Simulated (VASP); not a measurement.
# Counting the atoms in a cell of V

V, cubic, space group Im3̄m (No. 229); a = 2.976 Å. The picture shows the structure after relaxing cell and atoms with r²SCAN with rVV10 dispersion in VASP.

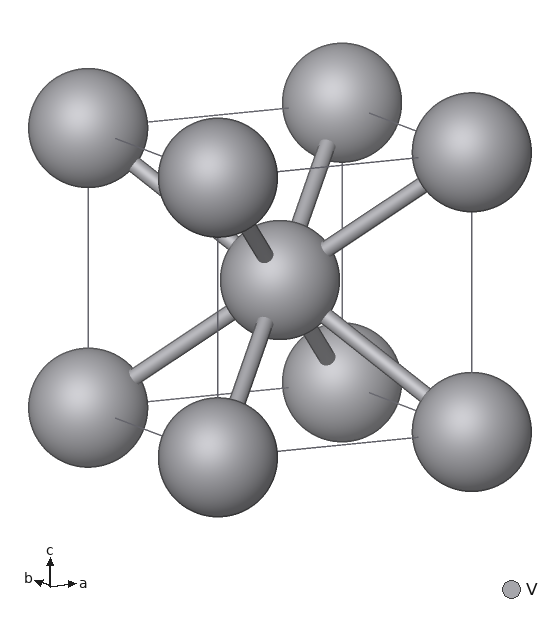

An atom on a face belongs half to this cell, one on an edge a quarter and one at a corner an eighth, since the neighbouring cells share it. That gives:

```
element        place  drawn  share of each  atoms
      V  at a corner      8            1/8      1
      V       inside      1              1      1
```

So the cell holds 2 V.

Its volume is 26.35 Å³ and the atoms in it weigh 101.88 u, so the density is 101.88 × 1.6605 / 26.35 = 6.42 g/cm³.

The run (VASP, cell relaxation, r2SCAN+rVV10, spin-polarised, V, 1 atom, k-mesh 20×20×20, cutoff 450 eV) took 61 s on 4 MPI ranks of Intel Xeon 6975P-C (Granite Rapids), shared host.
